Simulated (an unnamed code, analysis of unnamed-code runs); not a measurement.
# Charge state 0 of V_La in La2O3 (P-3m1), part 2 of 2

Aim: the structure, spin and electronic states of V_La in La2O3 (P-3m1) with charge 0. The model is a cell of 90 host atoms with 1 La taken out.

unnamed code; plane-wave PAW DFT, PBE; relaxation and single points of a defect supercell.

So far: Set-up; Relaxation, PBE.

## 2. Relaxation, PBE (continued)

Level of this step: plane-wave PAW DFT, PBE; relaxation of all atoms of a defect supercell; PAW set soft_1 (unnamed code).

The steps of the relaxation:

| step | energy less that of the first step (eV) | largest force component (eV/Å) |
| --- | --- | --- |
| 1 | 0.0000 | 1.3385 |
| 2 | -1.4308 | 0.8014 |
| 3 | -1.9090 | 0.3322 |
| 4 | -2.0362 | 0.2035 |
| 5 | -2.1115 | 0.1546 |
| 6 | -2.1700 | 0.1310 |
| 7 | -2.1704 | 0.2041 |
| 8 | -2.1958 | 0.0917 |
| 9 | -2.1911 | 0.1770 |
| 10 | -2.2056 | 0.0440 |
| 11 | -2.2074 | 0.0129 |
| 12 | -2.2076 | 0.0069 |

Relaxation step 9 was tried and not accepted.

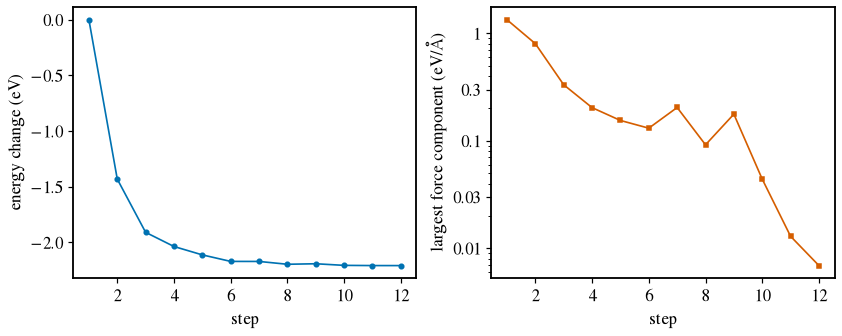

Energy and largest force along the relaxation.

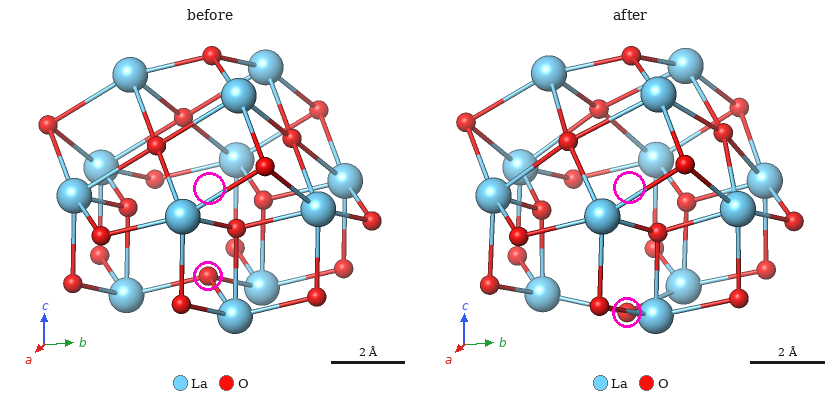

Before and after: the atoms that start within 5 Å of the centre. O42, which moves most, is ringed if it is among them. A ring with no atom in it marks the empty centre.

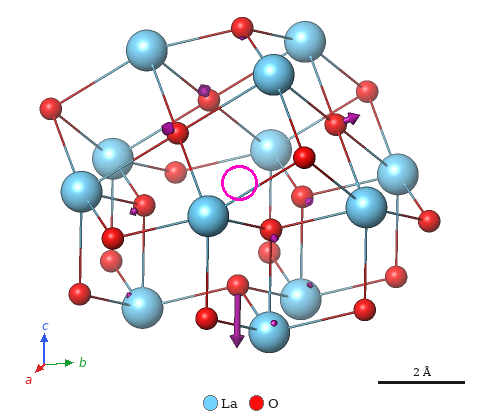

Displacements in the relaxation from the typed sites near the centre, exaggerated, the mean shift taken out; the longest in the cell stands for 0.99 Å. A ring marks the centre wherever it is empty.

The atoms that moved most (Å, from the sites as typed, ahead of the random displacement, the mean shift of all atoms taken out):

| atom | dx | dy | dz | length |
| --- | --- | --- | --- | --- |
| O42 | 0.000 | 0.000 | -0.987 | 0.987 |
| O79 | 0.257 | -0.149 | 0.135 | 0.326 |
| O89 | 0.000 | 0.297 | 0.135 | 0.326 |
| O49 | -0.257 | -0.148 | 0.135 | 0.326 |
| O44 | -0.258 | -0.149 | -0.089 | 0.311 |
| O84 | 0.000 | 0.298 | -0.089 | 0.311 |
| O74 | 0.258 | -0.149 | -0.089 | 0.311 |
| O73 | 0.113 | 0.065 | -0.084 | 0.155 |

The largest force component ends at 0.0069 eV/Å, within the tolerance of 0.01 eV/Å. The energy fell by 2.21 eV, counted from the randomly displaced start.

The atoms nearest to the centre after the run:

| atom | distance (Å) |
| --- | --- |
| O43 | 2.517 |
| O34 | 2.517 |
| O73 | 2.523 |
| O49 | 3.059 |
| O89 | 3.065 |
| O79 | 3.065 |
| O42 | 3.451 |
| O47 | 3.658 |

## 3. Single point

This run also reports how far each state near the gap is spread, and the spin density at the nuclei.

Input file q0_M3.point/input.yaml:

```yaml
crystal:
  checkpoint: "../q0_M3.relax_smeared.run"
  host: checkpoint
basis:
  ecutwfc: 420
  xc_grid: 2
hamiltonian:
  xc: pbe
  pseudopotentials: { kind: paw, paw: { folder: soft_1 } }
kpoints:
  mp_grid: { grid: [1, 1, 1] }
magnetization:
  spin_polarized: true
  initial_magnetization: 3
  spin_locking: { lock_magnetization: hard }
scf:
  occupations: { method: fermi_dirac, width: 0.01 }
  max_iter: 80
output:
  forces: true
  eigenvalues: true
  charged_corrections:
    epsilon: [4.91, 4.91, 4.84]
    static_epsilon: [26.3, 26.3, 27.07]
    defect_position: [0.555556, 0.444444, 0.376315]
  eigenstates: { localisation: true }
  populations: true
  efg: {}
checkpoint:
  read: "../q0_M3.relax_smeared.run"
  write: "../q0_M3.point.run"
  compress: false
  write_wavefunctions: false
  write_every: 100000
```

Command:

```console
dft run input.yaml --threads 4 --pin off --max-ram 11304MiB --backend cpu --events-out ev --progress --plain --runs-dir out
```

Numbers of over 12 decimals in the logs are rounded to 6 here.

The program printed:

```text
[...]
crystal.checkpoint: the structure is that of <dir>, a `relax` run, at its step 12: its result, under pbe at a charge of 0 e; 89 atoms read, 0 with a starting moment; crystal.structure_sha256 for this input is
La: projections on atomic orbitals take those of the free atom [Kr 4d10] 4f0 5s2 5p6 5d1 6s2, of charge +0.00 (hamiltonian.pseudopotentials.projection_atoms); the dataset's partial waves leave at most 1.9e-5 of an orbital's norm unspanned inside its sphere
La: output.efg is read without spin–orbit coupling, which moves field gradients at and beside such atoms by some per cent and up to a factor of two; PAW files take it under magnetization.noncollinear and magnetization.spin_orbit
[...]
Crystal: 89 atoms, lattice volume = 1497.829 Å³
Basis set: ecut = 420 eV, 29333 PW (Γ), exchange–correlation on 160×160×180 points (8 copies of the dense FFT grid, shifted against one another)
Bands: 445, of which v1, the nominal top of the filled ones, is band 355 counted from 1 (354 counted from 0)
Symmetry: 1 space group operations
[...]
k-points: 1
[...]
Stability of the state it starts from, as read at its close in the collinear treatment: not read negative (Ritz values of 1 − χ₀K, real part plus size of imaginary part, from 1.0 to 1.1, by its mixing steps under no symmetry); [...]
Starting moments: Σ|m| = 3 μB on 89 of 89 sites; this step starts from the density that it was given
[...]
SCF iter   1: F=—  HF=-249562.625789 eV  |F-HF|=—  |Δ(HF+E_count)|=         —  Δρ=4.48e-7 (↑2.36e-7 ↓4.48e-7)  dr2=6.42e-9  dr2_m=5.45e-10  M=3.000 μB ∫|m|=3.429 μB  β_m=0.30  ethr=2.84e-12  ⟨swp⟩=5.0  Hψ=2280  notcnv=0
[...]
SCF iter   2: F=-249562.625789 eV  HF=-249562.625789 eV  |F-HF|=5.27e-9  |Δ(HF+E_count)|=   1.31e-9  Δρ=5.98e-7 (↑1.92e-7 ↓5.98e-7)  dr2=1.01e-8  dr2_m=9.57e-10  M=3.000 μB ∫|m|=3.429 μB  ethr=1.00e-12  ⟨swp⟩=3.0  Hψ=1472  notcnv=0
SCF 1 converged in 2 iterations: F = -249562.625789 eV  dr2 = 1.01e-8
[...]
SCF converged after 2 iterations
[...]
Magnetization: 3.0000 μB (356.0000 up, 353.0000 down)
Absolute magnetization: 3.4363 μB (∫|ρ↑−ρ↓|, with the PAW one-centre terms)
[...]
Per-site moments (μB) at R_I (Å): [(-0.000398747, 0.947274), (0.00267014, 0.972114), (0.029848, 0.968106), [... 86 left out ...]
Free energy (F): -249562.625789 eV
[...]
Internal energy: -249562.624338 eV  (E = F + TS)
E sigma→0 (E₀):  -249562.625064 eV
Entropy (-TS):   -0.001451 eV (-0.016 meV/atom)
Fermi energy:    9.032933 (↑ 10.958638, ↓ 9.032827) eV
[...]
--- Forces (eV/Å), atoms counted from 1 ---
  atom   1  La     0.00014191    -0.00087882     0.00227099
  atom   2  La    -0.00180349    -0.00057523     0.00268797
  [... 31 atoms left out ...]
  atom  34  O      0.00009396     0.00156752    -0.00121832
  [... 2 atoms left out ...]
  atom  37  La    -0.00053068    -0.00190120    -0.00280515
  [... 4 atoms left out ...]
  atom  42  O      0.00061711    -0.00039485    -0.00099204
  atom  43  O      0.00171284    -0.00059205    -0.00278298
  [... 2 atoms left out ...]
  atom  46  La    -0.00176508     0.00102871    -0.00423552
  atom  47  O      0.00020159    -0.00017885     0.00575689
  [... 1 atom left out ...]
  atom  49  O     -0.00084507    -0.00095964     0.00129827
  [... 23 atoms left out ...]
  atom  73  O     -0.00191496    -0.00058079    -0.00220274
  [... 5 atoms left out ...]
  atom  79  O      0.00086771    -0.00038391     0.00167961
  [... 9 atoms left out ...]
  atom  89  O      0.00011354     0.00149791     0.00138547
  max |Σ_I F_I| component: 3.63e-5 eV/Å
--- PAW observables at the nuclei: V_zz in 10²¹ V/m², potentials from the cell's mean, atoms counted from 1 ---
  [... 66 lines on atoms farther from the defect left out ...]
  atom  34  O  V_zz =    +1.393663   η = 0.5748   by run symmetry: allowed
            electrostatic potential = -628.358474 V   contact ρ = 2162.440725 e/Å³   contact ρ_s (e/Å³): all electrons +0.023736, valence +0.079654
  [... 4 lines on atoms farther from the defect left out ...]
  atom  37  La V_zz =   +14.910266   η = 0.4113   by run symmetry: allowed
[...]
atom  42  O  V_zz =    +0.257383   η = 0.0015   by run symmetry: allowed
[...]
atom  43  O  V_zz =    +1.394288   η = 0.5725   by run symmetry: allowed
[...]
atom  46  La V_zz =   +14.913519   η = 0.4097   by run symmetry: allowed
[...]
atom  47  O  V_zz =    +1.295148   η = 0.0001   by run symmetry: allowed
[...]
atom  49  O  V_zz =    +4.334998   η = 0.3622   by run symmetry: allowed
[...]
atom  73  O  V_zz =    +1.393943   η = 0.5740   by run symmetry: allowed
[...]
atom  79  O  V_zz =    +4.328155   η = 0.3631   by run symmetry: allowed
[...]
atom  89  O  V_zz =    +4.336056   η = 0.3620   by run symmetry: allowed
[...]
--- Band table (eV) ---
[...]
--- Löwdin populations: 89 sites ---
  site symbol       q [e]    m [muB]
     0     La     10.1340    -0.0080
     1     La     10.1732    -0.0084
  [... 31 atoms left out ...]
    33      O      6.4660     0.0466
  [... 2 atoms left out ...]
    36     La     10.0899    -0.0078
  [... 4 atoms left out ...]
    41      O      6.4975     0.1120
    42      O      6.4660     0.0466
  [... 2 atoms left out ...]
    45     La     10.0898    -0.0078
    46      O      6.4900     0.0187
  [... 1 atom left out ...]
    48      O      6.5800     0.2302
  [... 23 atoms left out ...]
    72      O      6.4660     0.0466
  [... 5 atoms left out ...]
    78      O      6.5801     0.2299
  [... 9 atoms left out ...]
    88      O      6.5800     0.2303
  spilling = 0.002016 (of n_electrons = 709.000000)
```

The job ended after 52 s (4 threads of Arm Neoverse V1, shared host; peak memory 3.4 GiB).

States next to the filling edge at the first k-point, on the run's own zero (eigenstates.tsv). The participation number counts the atoms that a state is spread over, of 89; bands count from 0.

| spin | band | energy (eV) | occupation | participation | largest share on | share |
| --- | --- | --- | --- | --- | --- | --- |
| down | 347 | 8.913 | 1.00 | 31.3 | O84 | 0.10 |
| down | 348 | 8.949 | 1.00 | 40.1 | O73 | 0.06 |
| down | 349 | 8.949 | 1.00 | 40.1 | O44 | 0.05 |
| down | 350 | 8.967 | 1.00 | 37.4 | O28 | 0.05 |
| down | 351 | 8.979 | 0.99 | 18.7 | O49 | 0.16 |
| down | 352 | 8.979 | 0.99 | 18.7 | O89 | 0.16 |
| down | 353 | 9.080 | 0.01 | 25.7 | O67 | 0.09 |
| down | 354 | 9.099 | 0.00 | 23.5 | O79 | 0.12 |
| down | 355 | 9.099 | 0.00 | 23.3 | O89 | 0.14 |
| down | 356 | 12.978 | 0.00 | 72.7 | La32 | 0.02 |
| down | 357 | 12.978 | 0.00 | 72.7 | La65 | 0.02 |
| up | 350 | 8.857 | 1.00 | 38.1 | O59 | 0.05 |
| up | 351 | 8.891 | 1.00 | 37.7 | O40 | 0.05 |
| up | 352 | 8.891 | 1.00 | 37.7 | O30 | 0.05 |
| up | 353 | 8.916 | 1.00 | 33.3 | O28 | 0.06 |
| up | 354 | 8.942 | 1.00 | 42.7 | O34 | 0.05 |
| up | 355 | 8.942 | 1.00 | 42.6 | O73 | 0.05 |
| up | 356 | 12.975 | 0.00 | 72.5 | La65 | 0.02 |
| up | 357 | 12.975 | 0.00 | 72.5 | La65 | 0.02 |
| up | 358 | 13.042 | 0.00 | 61.9 | La60 | 0.04 |
| up | 359 | 13.050 | 0.00 | 53.5 | La26 | 0.04 |
| up | 360 | 13.050 | 0.00 | 53.5 | La26 | 0.04 |

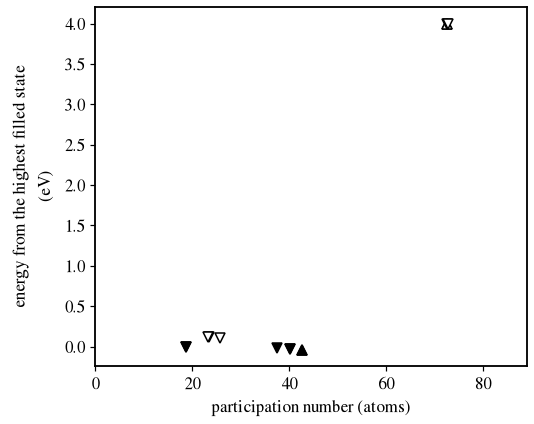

States next to the filling edge at the first k-point: energy against spread. Filled marks are occupied, open marks empty; triangles up and down are the spins.

Under PBE at the zone centre alone, the highest filled state is spin down, spread over 19 of 89 atoms, and the lowest empty one, 0.10 eV above it, is spin down, spread over 26 of 89 atoms.

Valence electrons by atom (Löwdin), nearest atoms first, with the excess over far atoms of the same element, which can also hold differences between inequivalent host sites (the log counts sites from 0):

| atom | distance from the centre (Å) | electrons | excess |
| --- | --- | --- | --- |
| O43 | 2.52 | 6.466 | -0.075 |
| O34 | 2.52 | 6.466 | -0.075 |
| O73 | 2.52 | 6.466 | -0.075 |
| O49 | 3.06 | 6.580 | 0.039 |
| O89 | 3.06 | 6.580 | 0.039 |
| O79 | 3.07 | 6.580 | 0.039 |
| O42 | 3.45 | 6.498 | -0.044 |
| O47 | 3.66 | 6.490 | -0.051 |

The largest moments in the atoms' spheres: O89 0.21, O49 0.21, O79 0.21, O84 0.15, O74 0.15, O44 0.15 μB.

Contact couplings A = (2/3) μ0 ge μB gN μN ρs / (2S h), for each element's most abundant magnetic isotope:

| atom | isotope | distance from the centre (Å) | contact spin density (e/Å³) | A (MHz) |
| --- | --- | --- | --- | --- |
| La65 | 139La | 9.20 | -0.223 | -7.0 |
| La86 | 139La | 5.48 | -0.173 | -5.4 |
| La66 | 139La | 5.48 | -0.173 | -5.4 |
| La7 | 139La | 5.47 | -0.173 | -5.4 |
| La71 | 139La | 3.86 | -0.145 | -4.5 |
| La32 | 139La | 3.86 | -0.145 | -4.5 |
| La41 | 139La | 3.86 | -0.144 | -4.5 |
| La45 | 139La | 6.09 | -0.144 | -4.5 |
| La60 | 139La | 6.82 | -0.122 | -3.8 |
| La1 | 139La | 3.89 | -0.101 | -3.2 |

From the caveats of place-levels on the PBE run of this state at the zone centre alone, each cut to its opening words:

- charge 0 (3 μB): its only k-point is the zone centre, where a defect's energies can be off by tenths of an eV or more
- charge 0 (3 μB): its displacements don't fall off away from the defect: farther atoms stand 0.041 Å off the host's places
- charge 0 (3 μB): flagged: stability check not made

## 4. What came out

| Item | Value |
| --- | --- |
| charge | 0 |
| total moment | 3.00 μB, locked in the input |
| energy gained in the first finished relaxation of this state as set up | 2.21 eV, from the randomly displaced start |
| largest displacement from the ideal sites | 0.99 Å |
| atoms nearest to the centre | O 2.52, O 2.52, O 2.52, O 3.06, O 3.06, O 3.07 Å |
| highest filled state at the first k-point | spin down, spread over 19 of 89 atoms |
| lowest empty state at the first k-point | 0.10 eV above it, spin down, spread over 26 of 89 atoms |
| largest moment in an atom's sphere | 0.21 μB on O89; 2 others come within a tenth of that |

In words: At charge 0 the cell relaxes by 2.21 eV from its start (a figure that depends in part on that start) in its first finished relaxation; after the last one (PBE) atoms stand up to 0.99 Å from the ideal sites; at the first k-point the highest filled state is spread over 19 of 89 atoms and the lowest empty one lies 0.10 eV above it. place-levels (PBE) holds charge 0 at 3 μB (lowest) and 1 μB (0.02 eV over the lowest), and puts (0/−1) at 0.11 eV above the valence top, with a gap of 3.84 eV. The energy fell by 2.208 eV from the randomly displaced start; against the sites as typed, O42 ends farthest off, by 0.99 Å, once the mean shift is taken out. Under PBE the spin or a carrier reads as spread out; as far as it is, those hyperfine couplings shrink as the cell grows and aren't those of a centre alone. Keep in mind: sampling at the zone centre alone can move energies of charged and open-shell states by tenths of an eV or more in cells of this size; PBE makes the gap too small and tends to spread out bound carriers; spin–orbit coupling, which can matter with heavy atoms, is left out.

[Logs are printed without paths, hosts, clocks, repeated set-up lines and the standing remarks that a program may print on its own settings, such as how far it seeks lower states.]

[Hosts, paths, dates, database ids (printed as entryN), source tags and the programs' standing remarks are cut or masked in the printed files.]

[A defect's name tells the site on which it was built; relaxed atoms can leave that site.]

[For some hosts the program warned that the k-mesh of the response run may be too coarse for force constants and the static dielectric constant; such warnings are not shown here.]
